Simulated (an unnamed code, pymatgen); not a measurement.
# Lattice constants of ThCl₄: measured and computed

ThCl₄, tetragonal, space group I4₁/amd (No. 141), with a = 8.491 Å and c = 7.483 Å, as measured (Journal of the Chemical Society. Dalton Transactions, Inorganic Chemistry 1973, 686 (1973)). The cell and the atoms were relaxed at zero pressure with three functionals in the unnamed code.

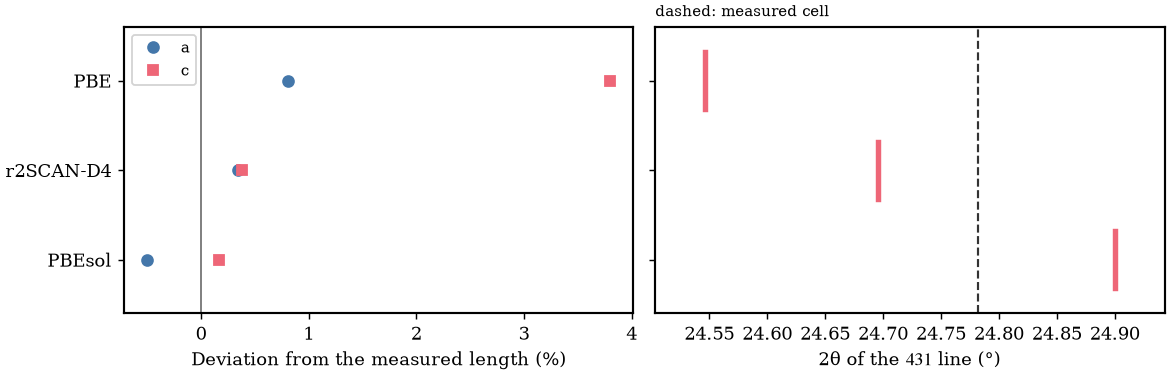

The volume deviates by −0.8 % with PBEsol, the smallest cell, to +5.5 % with PBE, the largest. In a powder pattern that matters: with Mo Kα radiation (0.7107 Å) the (431) line stands at 24.78° for the measured cell and between 24.55° and 24.90° for the computed ones. The computed cells leave out thermal expansion and zero-point motion, which usually make a real cell slightly larger; the temperature of the measurement isn't recorded.

```
functional  a (Å)  c (Å)  volume (%)
  measured  8.491  7.483            
    PBEsol  8.448  7.496        −0.8
 r2SCAN-D4  8.520  7.511        +1.1
       PBE  8.559  7.767        +5.5
```

What the underlying runs cost (ThCl4), all on 4 threads of Arm Neoverse V1, shared host:

| program | run | level | atoms | k-mesh | cutoff | wall time |
| --- | --- | --- | --- | --- | --- | --- |
| pymatgen | X-ray powder pattern | – | – | – | – | 1.9 s |
| unnamed code | cell relaxation | PBEsol | 10 | 5×5×5 | 420 eV | 24 s |
| unnamed code | cell relaxation | r2SCAN-D4 | 10 | 5×5×5 | 500 eV | 57 s |
| unnamed code | cell relaxation | PBE | 10 | 5×5×5 | 420 eV | 30 s |
